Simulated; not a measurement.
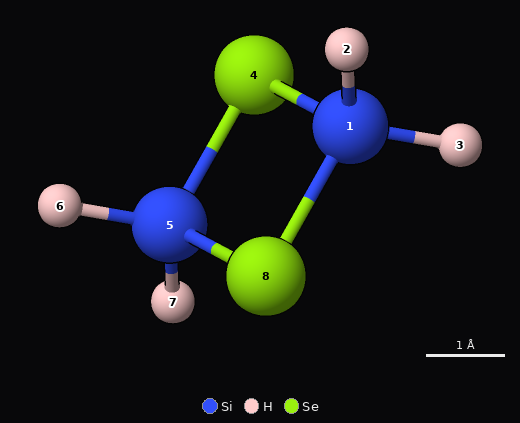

**Figure 1.** The input geometry (ball-and-stick view, seen at a tilt; atoms are numbered from 1 in the order of the input). Bond lengths as drawn: H–Si 1.49 Å and Se–Si 2.29 Å.

# Single-point calculation of Si$_{2}$H$_{4}$Se$_{2}$

Si$_{2}$H$_{4}$Se$_{2}$ (cyclo-(H2SiSe)2), computed with UKS B97M-V/cc-pVDZ.

The geometry comes from this level: PBE0-D4/def2-SVP.

### Input file
```yaml
crystal:
  periodic: [false, false, false]
  atoms:
    - {symbol: Si, position_ang: [1.421065, 0.035283, 0.394684]}
    - {symbol: H, position_ang: [2.136581, -1.030086, 1.154274]}
    - {symbol: H, position_ang: [2.378603, 1.140141, 0.100825]}
    - {symbol: Se, position_ang: [-0.438370, 0.783127, 1.508352]}
    - {symbol: Si, position_ang: [-1.421047, -0.035095, -0.394772]}
    - {symbol: H, position_ang: [-2.375882, -1.141825, -0.099160]}
    - {symbol: H, position_ang: [-2.139694, 1.028257, -1.154228]}
    - {symbol: Se, position_ang: [0.438734, -0.779802, -1.509964]}
basis:
  gaussian: {orbitals: cc-pVDZ}
magnetization: {spin_polarized: true, initial_magnetization: 0}
hamiltonian: {xc: {name: B97M-V}}
accuracy: high
scf: {lower_state_search: off}
```

Machine: 4 threads of Arm Neoverse N1, 69 GiB of memory available, shared host.

Run as:
```bash
dft run in.yaml --threads 4 --pin off --events-out ev --progress --plain --max-ram 3916MiB
```

### Output
```
Functional definition: B97M-V
  name "B97M-V"
  cite "Mardirossian & Head-Gordon, J. Chem. Phys. 142, 074111 (2015) doi:10.1063/1.4907719"
  cite "Becke, J. Chem. Phys. 107, 8554 (1997) doi:10.1063/1.475007"
  cite "Vydrov & Van Voorhis, J. Chem. Phys. 133, 244103 (2010) doi:10.1063/1.3521275"
  # Of w^i u^j: cxij and so on, Table III.
  parameter cx00 = 1.000
  parameter cx01 = 1.308
  parameter cx02 = 1.901
  parameter cx10 = 0.416
  parameter cx11 = 3.070
  parameter css00 = 1.000
  parameter css02 = -1.855
  parameter css10 = -5.668
  parameter css32 = -20.497
  parameter css42 = -20.364
  parameter cos00 = 1.000
  parameter cos01 = 1.573
  parameter cos03 = -6.298
  parameter cos10 = 2.535
  parameter cos32 = -6.427
  parameter b = 6.0
  parameter c = 0.01
  gx(w, u) = cx00 + cx01*u + cx02*u^2 + (cx10 + cx11*u)*w
  gss(w, u) = css00 + css02*u^2 + css10*w + (css32*w^3 + css42*w^4)*u^2
  gos(w, u) = cos00 + cos01*u + cos03*u^3 + cos10*w + cos32*w^3*u^2
  exchange = spin_sum(e_x_unif_s*gx(b97_w, b97_u_x))
  correlation = spin_sum(e_c_pw_mod_same_spin*gss(b97_w, b97_u_same))
      + integral(e_c_pw_mod_opposite_spin*gos(b97_w_opposite, b97_u_opposite)) + vv10(b, c)
these checks for a lower state are left out or cut short: stability, starts, cluster_reference, orbital_swaps, neighbouring_geometries, increment
2457 factors; integrals over basis functions are off by at most 4.6e-9 eV
mean field evaluation 1: about -146491.9528 eV, gradient 8.0e0 eV
mean field evaluation 2: about -146492.3003 eV, gradient 5.4e0 eV
mean field evaluation 4: about -146492.4902 eV, gradient 5.8e-1 eV
mean field evaluation 8: about -146492.4943 eV, gradient 2.7e-3 eV
mean field evaluation 16: about -146492.4943 eV, gradient 2.4e-6 eV
mean field -146492.49430572 eV, -5383.4998695562 hartree, gradient 1.1e-8 eV, S^2 0.000000; 0 other end points of the search recorded, 0 dependent functions left out
reference -146492.49431104 eV, -5383.4998697516 hartree; 50, 50 occupied and 60, 60 virtual orbitals, 2457 factors
Total energy: -146492.49431104 eV, -5383.4998697516 hartree
Checks for a lower state left out: stability, starts, cluster_reference, orbital_swaps, neighbouring_geometries, increment
```

### Results in brief

- outcome: converged
- total energy: −146492.4943 eV
- wall time: 48 s (CPU time 3.1 min)
- peak memory: 0.43 GiB
